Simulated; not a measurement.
## Moving the knobs of a GW run on WS2 (Tungstenite)

A base run on WS2 (Tungstenite), then changed inputs.

Main program and level: unnamed code; G0W0 on PBE, plane waves, PAW; PAW set soft_1.

## (1) The structure

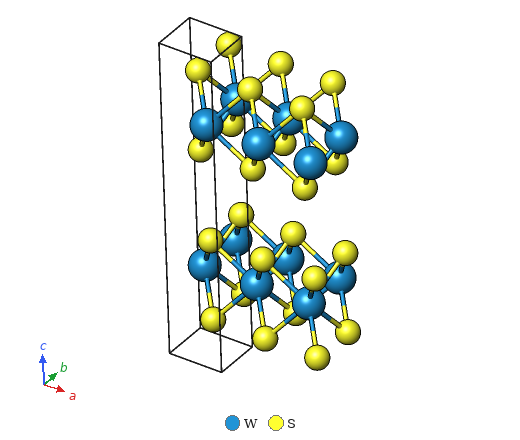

The starting structure, seen slightly off an axis (tungsten blue, sulfur yellow). 3×2×1 cells are drawn.

Coordinates:

```cif
data_structure
_symmetry_space_group_name_H-M 'P6_3/mmc'
_symmetry_Int_Tables_number 194
_cell_length_a 3.1532
_cell_length_b 3.1532
_cell_length_c 12.3230
_cell_angle_alpha 90.000
_cell_angle_beta 90.000
_cell_angle_gamma 120.000
_cell_volume 106.11
loop_
_atom_site_label
_atom_site_type_symbol
_atom_site_symmetry_multiplicity
_atom_site_Wyckoff_symbol
_atom_site_fract_x
_atom_site_fract_y
_atom_site_fract_z
_atom_site_occupancy
W1 W 2 c 0.33333 0.66667 0.25000 1
S1 S 4 f 0.33333 0.66667 0.62250 1
```

The cell and positions come from the Crystallography Open Database and are kept as given unless a step says otherwise. Spin-orbit coupling is left out unless a step names it.

## (2) The base run: 6×6×2 mesh, 240 empty bands, screening to 100 eV, PAW set soft_1 files

Now the one-shot GW correction: screening in the RPA, then the self-energy of the levels asked for. This step takes PAW set soft_1 files.

input.yaml

```yaml
crystal:
  lattice:
    - [3.1532, 0.0, 0.0]
    - [-1.5766, 2.7307513032, 0.0]
    - [0.0, 0.0, 12.323]
  atoms:
    - { symbol: W, position: [0.3333333333, 0.6666666667, 0.25] }
    - { symbol: W, position: [0.6666666667, 0.3333333333, 0.75] }
    - { symbol: S, position: [0.3333333333, 0.6666666667, 0.6225] }
    - { symbol: S, position: [0.6666666667, 0.3333333333, 0.1225] }
    - { symbol: S, position: [0.3333333333, 0.6666666667, 0.8775] }
    - { symbol: S, position: [0.6666666667, 0.3333333333, 0.3775] }
kpoints:
  mp_grid: { grid: [6, 6, 2] }
hamiltonian:
  xc: pbe
  pseudopotentials: { kind: paw, paw: { folder: soft_1 } }
scf:
  occupations: { method: fixed }
gw:
  n_empty_bands: 240
  ecut_chi: 100
  qp_bands: [v2, c2]
  qp_kpoints: band_edges
  screening: { model: contour_deformation }
```

Run with:

```
$ dft run input.yaml --threads 3 --pin off --max-ram 92160MiB --backend cuda --events-out ev --progress --plain --runs-dir out --devices 1 --max-vram 13GiB
```

Numbers of over 12 decimals in the logs are rounded to 6 here.

Output:

```text
GPUs: using 1 of 1 available (devices: 1).
Engine: dft, x86_64-unknown-linux-gnu
Pseudopotentials: kind: paw
Pseudopotential: W, paw, valence charge 14, recommended cutoff 420 eV (normal), soft_1/W.paw
Pseudopotential: S, paw, valence charge 6, recommended cutoff 420 eV (normal), soft_1/S.paw
Functional definition: PBE
  parameter kappa = 0.804
  parameter beta = 0.066725
  exchange = pbe_x(kappa = kappa, mu = beta*pi^2/3)
  correlation = pbe_c(beta = beta)
device memory: the entry about to start is reckoned to put 1.1 GiB on a device that reports 65.7 GiB free (of which the cap on the GPU budget leaves the run 13.0 GiB)
GPU FFT provider: cuFFT
GPU libraries: cuBLAS 13.8.2, cuFFT 12.4.0, cuSOLVER 12.3.4
Crystal: 6 atoms, lattice volume = 106.108 Å³
Basis set: ecut = 420 eV, 2057 PW (Γ)
Bands: 32, of which v1, the nominal top of the filled ones, is band 26 counted from 1 (25 counted from 0)
Symmetry: 24 space group operations
Space group: P63/mmc (ITA 194), of the structure as read, at distance tolerance 4.7e-5 Å
k-points: 14 of 72
Non-local potential: W, projectors of the file, l = 0: 3, l = 1: 2, l = 2: 2, l = 3: 1
Non-local potential: S, projectors of the file, l = 0: 2, l = 1: 2, l = 2: 1
PAW form: soft (Blöchl's): semilocal exchange-correlation on the pseudo side does not see the compensation charge
PAW one-centre angular grid: W, 590 points (default); XC on 64 Gauss nodes
PAW one-centre angular grid: S, 110 points (default); XC on 64 Gauss nodes
Initial density: superposition of atomic densities (chi_scale 0.1, normalization cell, long waves kept (reshape's long-wave potential 0.03 eV rms))
Initial wavefunctions: pseudopotential atomic-orbital guess
GPU buffer pool allocated for 51840 grid points (all kernels)
GPU transforms: local potential and band sums: pruned to the plane-wave sphere, on 24×24×90
Functional: x = pbe(κ = 0.804, μ = 0.219515), c = pbe(β = 0.066725)
SCF iter   1: F=—  HF=-24385.756816 eV  |F-HF|=—  |Δ(HF+E_count)|=         —  Δρ=4.11e-2  dr2=2.89e0  ethr=3.10e-3  ⟨swp⟩=4.8  Hψ=2062  notcnv=0  defer=30
preconditioner: auto → Resta (q_TF=auto, 2.423 Å⁻¹)  ε∞=7.3  [insulator: Δε(μ)=0.943 eV  Ē_g=8.599 eV  n_scr=26 (ndim 8)  ℏωp=21.6 eV  f_vac=0.001  ε∞_Penn≈7.3]
SCF iter   2: F=—  HF=-24385.169505 eV  |F-HF|=—  |Δ(HF+E_count)|=   5.87e-1  Δρ=2.35e-2  dr2=9.62e-1  ethr=3.10e-3  ⟨swp⟩=2.6  Hψ=711  notcnv=0  defer=46
SCF iter   3: F=—  HF=-24384.931562 eV  |F-HF|=—  |Δ(HF+E_count)|=   2.38e-1  Δρ=4.29e-3  dr2=2.07e-2  ethr=1.85e-3  ⟨swp⟩=2.4  Hψ=714  notcnv=0  defer=45
SCF iter   4: F=—  HF=-24384.934695 eV  |F-HF|=—  |Δ(HF+E_count)|=   3.13e-3  Δρ=1.79e-3  dr2=1.06e-2  ethr=3.99e-5  ⟨swp⟩=2.4  Hψ=861  notcnv=0  defer=54
[...]
E_xc         = -892.815275
  E_vxc        = -796.131741  (∫ρ·V_xc dr)
  E_paw        = -19589.520236  (= ΣΔE_a)
  E_vpaw       = -362.666196  (= ΣTr[D̂ρ^β])
  E_aug_tail   = 0.000308  (compensation charges beyond the density's cutoff)
  E_ewald      = -3274.764942
  E_smearing   = -0.000000  (= −TS)
  E_closure    = 0.000000  (closes the sum)
  Σ components = -24384.934064   (vs F -24384.934064, Δ=0.00e0)
--- Band table (eV; the first three rows and the last of 14) ---
  k-point 0: bands = [... 22 lower, 9.5279, 10.2043, 10.4927, 11.7184, 14.0298, 14.0298, 14.0403, 14.0403, ... 2 higher]
  k-point 1: bands = [... 22 lower, 9.5011, 9.5011, 11.4003, 11.4003, 14.0224, 14.0224, 14.0224, 14.0224, ... 2 higher]
  k-point 2: bands = [... 22 lower, 9.3944, 10.2555, 10.4571, 10.8777, 13.2886, 13.7264, 13.8864, 13.9626, ... 2 higher]
  k-point 13: bands = [... 22 lower, 8.6085, 8.6085, 11.0667, 11.0667, 13.0204, 13.0204, 14.3033, 14.3033, ... 2 higher]
--- G₀W₀: contour deformation, 7 samples at zero and on the imaginary axis and 1 off it, 72 q-points, 240 empty bands' worth ---
  eigenvalues of the whole cell's RPA ε∞ on this k-mesh (on a slab, of 1 + 4πα/V) = 5.9323, 14.1120, 14.1120; static W/v taken at q = 0 is 0.073928
  bands read: the sum over 266 bands ends inside a degenerate multiplet in 2 slots, whose members it reads at an even weight; the widest, k=1: bands 265 to 268 (counted from 1) at 2/4 each
  gw.qp_kpoints: band_edges: 10 of 14 stored k-points solved, in 1 pass; an edge of the gap read off the rows below is read off those points alone
    valence top: of the k-points left out ik 6 came nearest to being solved in a further pass, in band 26 (counted from 1, as in the quasiparticle table): it holds the edge there only if its correction is more favourable than any solved in that band by at least 1.527 eV; those differ by 0.086 eV
    conduction bottom: of the k-points left out ik 4 came nearest to being solved in a further pass, in band 27 (counted from 1, as in the quasiparticle table): it holds the edge there only if its correction is more favourable than any solved in that band by at least 0.686 eV; those differ by 0.174 eV
    ik  band        ε_KS         Σx   Σc(E_QP)       V_xc       Z   E_QP_lin       E_QP  E_QP is
     0    25     10.4927   -18.2675     1.1316   -16.9783  0.7528    10.3347    10.3351  root
     0    26     11.7184   -19.4892     0.6285   -18.8031  0.7586    11.6608    11.6609  root
     0    27     14.0298   -13.7537    -4.1789   -18.4034  0.7590    14.5043    14.5006  root
     0    28     14.0298   -13.7537    -4.1789   -18.4034  0.7590    14.5043    14.5006  root
     1    25     11.4003   -19.1962     0.8886   -18.2030  0.7588    11.2955    11.2957  root
     1    26     11.4003   -19.1962     0.8886   -18.2030  0.7588    11.2955    11.2957  root
     1    27     14.0224   -13.7102    -4.1552   -18.3276  0.7584    14.4882    14.4845  root
     1    28     14.0224   -13.7102    -4.1552   -18.3276  0.7584    14.4882    14.4845  root
[...]
13    25     11.0667   -18.8498     0.6805   -18.0754  0.7612    10.9727    10.9729  root
    13    26     11.0667   -18.8498     0.6805   -18.0754  0.7612    10.9727    10.9729  root
    13    27     13.0204   -15.7393    -3.7667   -19.9116  0.7599    13.4284    13.4261  root
    13    28     13.0204   -15.7393    -3.7667   -19.9116  0.7599    13.4284    13.4261  root
[key lines of the parts left out:]
SCF converged after 9 iterations
Free energy (F): -24384.934064 eV
Fermi energy:    11.718389 eV
```

Wall time 16 s (1 × NVIDIA H100 80GB HBM3 (shared by 6 runs) with 3 threads of AMD EPYC 7R13 (Zen 3), shared host); peak memory 1.3 GiB; 19 s of CPU time.

Reading the cycles: dr2 is the Hartree energy of the density residual (eV), the measure of convergence; HF is the Harris–Foulkes estimate of the energy, which meets the free energy F at convergence.

This step gave:

- bands summed: 266
- RPA ε∞ on this mesh (eigenvalues): 5.932, 14.11, 14.11
- plane waves in the screening matrix: 255
- q-points in the mesh: 72
- G0W0 gap on the mesh: 1.333 eV
- k of the valence top: 0, 0, 0
- k of the conduction bottom: 0.1667, 0.1667, 0
- starting gap on the mesh: 0.9782 eV
- Z at the valence top: 0.7586
- Z at the conduction bottom: 0.7694
- least direct G0W0 gap on the computed points: 2.318 eV

The gap on the mesh goes from 0.98 eV to 1.33 eV, a correction of +0.35 eV. Between the two edge states, bare exchange in place of the xc potential would open the gap by 4.62 eV, and correlation takes back 4.26 eV.

## (3) Variant: potentials

Other atomic data (norm-conserving) test the pseudisation: the cutoff goes from 420 to 1006.82 eV, with the same valence electrons.

This step: G0W0 on PBE, plane waves, norm-conserving pseudopotentials.

input.yaml, as its differences from that of step 2:

```diff
@@ -16,3 +16,3 @@
   xc: pbe
-  pseudopotentials: { kind: paw, paw: { folder: soft_1 } }
+  pseudopotentials: { kind: nc }
 scf:
```

Output:

```text
GPUs: using 1 of 1 available (devices: 1).
[...]
GPU FFT provider: cuFFT
GPU libraries: cuBLAS 13.8.2, cuFFT 12.4.0, cuSOLVER 12.3.4
Crystal: 6 atoms, lattice volume = 106.108 Å³
Basis set: ecut = 1006.821291 eV, 7701 PW (Γ)
Bands: 32, of which v1, the nominal top of the filled ones, is band 26 counted from 1 (25 counted from 0)
Symmetry: 24 space group operations
[...]
k-points: 14 of 72
[...]
GPU buffer pool allocated for 165888 grid points (all kernels)
[...]
SCF iter   1: F=—  HF=-5331.444922 eV  |F-HF|=—  |Δ(HF+E_count)|=         —  Δρ=4.10e-2  dr2=3.03e0  ethr=3.10e-3  ⟨swp⟩=5.0  Hψ=1953  notcnv=0  defer=28
[...]
SCF iter   8: F=-5330.637321 eV  HF=-5330.637321 eV  |F-HF|=2.89e-9  |Δ(HF+E_count)|=   3.24e-6  Δρ=8.51e-6  dr2=9.85e-8  ethr=1.92e-10  ⟨swp⟩=8.3  Hψ=2326  notcnv=0
SCF 1 converged in 8 iterations: F = -5330.637321 eV  dr2 = 9.85e-8
[...]
0    25     10.5486   -18.2216     1.1088   -16.9710  0.7526    10.4064    10.4067  root
     0    26     11.7695   -19.4470     0.6113   -18.7981  0.7585    11.7319    11.7319  root
     0    27     14.0802   -13.7207    -4.1899   -18.4013  0.7589    14.5750    14.5709  root
     0    28     14.0802   -13.7207    -4.1899   -18.4013  0.7589    14.5750    14.5709  root
     1    25     11.4522   -19.1562     0.8731   -18.1976  0.7587    11.3666    11.3667  root
     1    26     11.4522   -19.1562     0.8731   -18.1976  0.7587    11.3666    11.3667  root
     1    27     14.0727   -13.6796    -4.1652   -18.3267  0.7583    14.5585    14.5545  root
     1    28     14.0727   -13.6796    -4.1652   -18.3267  0.7583    14.5585    14.5545  root
[...]
13    25     11.1221   -18.7900     0.6601   -18.0532  0.7610    11.0454    11.0454  root
    13    26     11.1221   -18.7900     0.6601   -18.0532  0.7610    11.0454    11.0454  root
    13    27     13.0745   -15.6495    -3.7957   -19.8697  0.7597    13.5015    13.4990  root
    13    28     13.0745   -15.6495    -3.7957   -19.8697  0.7597    13.5015    13.4990  root
[key lines of the parts left out:]
SCF converged after 8 iterations
Free energy (F): -5330.637321 eV
Fermi energy:    11.769540 eV
```

The job ended after 42 s (1 × NVIDIA H100 80GB HBM3 (shared by 6 runs) with 3 threads; peak memory 1.8 GiB; 69 s of CPU time).

The G0W0 gap on the mesh is 1.332 eV.

Against the base:

```csv
setting,base,variant
files,PAW set soft_1,norm-conserving
```

```csv
quantity,variant,base
starting gap on the mesh,0.981,0.978
G0W0 gap on the mesh,1.332,1.333
least direct G0W0 gap on the computed points,2.318,2.318
Z at the valence top,0.758,0.759
Z at the conduction bottom,0.769,0.769
```

## (4) Variant: potentials

This step: G0W0 on PBE, plane waves, PAW.

input.yaml, as its differences from that of step 3:

```diff
@@ -16,3 +16,3 @@
   xc: pbe
-  pseudopotentials: { kind: nc }
+  pseudopotentials: { kind: paw, source: dft }
 scf:
```

Output:

```text
GPUs: using 1 of 1 available (devices: 1).
[...]
GPU FFT provider: cuFFT
GPU libraries: cuBLAS 13.8.2, cuFFT 12.4.0, cuSOLVER 12.3.4
Crystal: 6 atoms, lattice volume = 106.108 Å³
Basis set: ecut = 760 eV, 5029 PW (Γ)
Bands: 48, of which v1, the nominal top of the filled ones, is band 40 counted from 1 (39 counted from 0)
Symmetry: 24 space group operations
[...]
k-points: 14 of 72
[...]
GPU buffer pool allocated for 128000 grid points (all kernels)
[...]
SCF iter   1: F=—  HF=-39376.194420 eV  |F-HF|=—  |Δ(HF+E_count)|=         —  Δρ=4.14e-2  dr2=3.56e0  ethr=3.10e-3  ⟨swp⟩=5.2  Hψ=2508  notcnv=0  defer=40
[...]
SCF iter   9: F=-39375.321506 eV  HF=-39375.321506 eV  |F-HF|=4.54e-8  |Δ(HF+E_count)|=   1.29e-6  Δρ=4.50e-6  dr2=2.02e-8  ethr=1.25e-10  ⟨swp⟩=10.6  Hψ=3568  notcnv=0
SCF 1 converged in 9 iterations: F = -39375.321506 eV  dr2 = 2.02e-8
[...]
0    39     12.0991   -18.2814     1.1481   -16.9832  0.7527    11.9487    11.9491  root
     0    40     13.3247   -19.5011     0.6471   -18.8085  0.7585    13.2792    13.2792  root
     0    41     15.6360   -13.7838    -4.1653   -18.4320  0.7591    16.1229    16.1190  root
     0    42     15.6360   -13.7838    -4.1653   -18.4320  0.7591    16.1229    16.1190  root
     1    39     13.0068   -19.2135     0.9065   -18.2131  0.7588    12.9129    12.9130  root
     1    40     13.0068   -19.2135     0.9065   -18.2131  0.7588    12.9129    12.9130  root
     1    41     15.6286   -13.7400    -4.1418   -18.3560  0.7585    16.1067    16.1028  root
     1    42     15.6286   -13.7400    -4.1418   -18.3560  0.7585    16.1067    16.1028  root
[...]
13    39     12.6740   -18.8813     0.6980   -18.0990  0.7611    12.5897    12.5898  root
    13    40     12.6740   -18.8813     0.6980   -18.0990  0.7611    12.5897    12.5898  root
    13    41     14.6271   -15.7636    -3.7516   -19.9327  0.7598    15.0470    15.0445  root
    13    42     14.6271   -15.7636    -3.7516   -19.9327  0.7598    15.0470    15.0445  root
[key lines of the parts left out:]
SCF converged after 9 iterations
Free energy (F): -39375.321506 eV
Fermi energy:    13.324740 eV
```

Wall time 28 s (1 × NVIDIA H100 80GB HBM3 (shared by 6 runs) with 3 threads); peak memory 1.7 GiB.

The G0W0 gap on the mesh is 1.331 eV.

Against the base:

```csv
setting,base,variant
files,PAW set soft_1,hard PAW
```

```csv
quantity,variant,base
starting gap on the mesh,0.978,0.978
G0W0 gap on the mesh,1.331,1.333
least direct G0W0 gap on the computed points,2.319,2.318
Z at the valence top,0.759,0.759
Z at the conduction bottom,0.769,0.769
```

## (5) Variant: frequency model

A plasmon pole stands in for the full frequency dependence of the screening; this run shows what that costs in accuracy.

This step: G0W0 on PBE, plane waves, PAW; PAW set soft_1.

input.yaml, as its differences from that of step 4:

```diff
@@ -16,3 +16,3 @@
   xc: pbe
-  pseudopotentials: { kind: paw, source: dft }
+  pseudopotentials: { kind: paw, paw: { folder: soft_1 } }
 scf:
@@ -24,2 +24,2 @@
   qp_kpoints: band_edges
-  screening: { model: contour_deformation }
+  screening: { model: godby_needs }
```

Output:

```text
GPUs: using 1 of 1 available (devices: 1).
[...]
GPU FFT provider: cuFFT
GPU libraries: cuBLAS 13.8.2, cuFFT 12.4.0, cuSOLVER 12.3.4
Crystal: 6 atoms, lattice volume = 106.108 Å³
Basis set: ecut = 420 eV, 2057 PW (Γ)
Bands: 32, of which v1, the nominal top of the filled ones, is band 26 counted from 1 (25 counted from 0)
Symmetry: 24 space group operations
[...]
k-points: 14 of 72
[...]
GPU buffer pool allocated for 51840 grid points (all kernels)
[...]
SCF iter   1: F=—  HF=-24385.756816 eV  |F-HF|=—  |Δ(HF+E_count)|=         —  Δρ=4.11e-2  dr2=2.89e0  ethr=3.10e-3  ⟨swp⟩=4.8  Hψ=2062  notcnv=0  defer=30
[...]
SCF iter   9: F=-24384.934064 eV  HF=-24384.934064 eV  |F-HF|=3.75e-9  |Δ(HF+E_count)|=   4.10e-7  Δρ=1.85e-6  dr2=3.11e-9  ethr=1.92e-10  ⟨swp⟩=7.4  Hψ=1825  notcnv=0
SCF 1 converged in 9 iterations: F = -24384.934064 eV  dr2 = 3.11e-9
[...]
0    25     10.4927   -18.2675     1.0887   -16.9783  0.7905    10.2921    10.2923  root
     0    26     11.7184   -19.4892     0.6321   -18.8031  0.7886    11.6644    11.6644  root
     0    27     14.0298   -13.7537    -4.1410   -18.4034  0.7914    14.5398    14.5384  root
     0    28     14.0298   -13.7537    -4.1410   -18.4034  0.7914    14.5398    14.5384  root
     1    25     11.4003   -19.1962     0.8880   -18.2030  0.7890    11.2950    11.2951  root
     1    26     11.4003   -19.1962     0.8880   -18.2030  0.7890    11.2950    11.2951  root
     1    27     14.0224   -13.7102    -4.1157   -18.3276  0.7908    14.5251    14.5241  root
     1    28     14.0224   -13.7102    -4.1157   -18.3276  0.7908    14.5251    14.5241  root
[...]
13    25     11.0667   -18.8498     0.6618   -18.0754  0.7910    10.9541    10.9541  root
    13    26     11.0667   -18.8498     0.6618   -18.0754  0.7910    10.9541    10.9541  root
    13    27     13.0204   -15.7393    -3.7267   -19.9116  0.7929    13.4670    13.4662  root
    13    28     13.0204   -15.7393    -3.7267   -19.9116  0.7929    13.4670    13.4662  root
[key lines of the parts left out:]
SCF converged after 9 iterations
Free energy (F): -24384.934064 eV
Fermi energy:    11.718389 eV
```

Wall time 21 s (1 × NVIDIA H100 80GB HBM3 (shared by 6 runs) with 3 threads); peak memory 1.6 GiB.

The G0W0 gap on the mesh is 1.339 eV.

Against the base:

```csv
setting,base,variant
frequency model,contour deformation,plasmon pole
```

```csv
quantity,variant,base
starting gap on the mesh,0.978,0.978
G0W0 gap on the mesh,1.339,1.333
least direct G0W0 gap on the computed points,2.370,2.318
Z at the valence top,0.789,0.759
Z at the conduction bottom,0.797,0.769
```

## (6) Outcome

```yaml
base: 1.33 eV, 16 s
potentials: 1.33 eV, 42 s
potentials: 1.33 eV, 28 s
frequency_model: 1.34 eV, 21 s
```

What this shows: Potentials: the gap moves by −0.001 eV and the time by a factor of 2.7 (the plane-wave cutoff goes from 420 to 1006.82 eV). Potentials: the gap moves by −0.002 eV (the plane-wave cutoff goes from 420 to 760 eV). Frequency model: the gap moves by +0.01 eV. All runs here use a coarse mesh and modest cutoffs; they test settings and are not final values. The 6×6×2 mesh is coarse for this cell (its supercell is 19 Å along the shortest edge). The RPA ε∞ on it, from the PBE start, is 5.93 and 14.11; such meshes misread the long-range screening, most where the gap is narrow. The many-body steps are scalar-relativistic: spin-orbit coupling is not in them.

[Paths, hosts, dates, memory and timing lines, banners, echoed tables and standing remarks are left out of the program output.]

[Logs are printed without paths, hosts, clocks, repeated set-up lines and the standing remarks that a program may print on its own settings, such as how far it seeks lower states.]

[Runs of the session that timed out or met a known fault of the program may be left out.]

[Cells called generated may have been cut or substituted from an entry of the Crystallography Open Database or the Materials Project.]

[Hosts, paths, dates, database ids (printed as entryN), source tags and the programs' standing remarks are cut or masked in the printed files.]
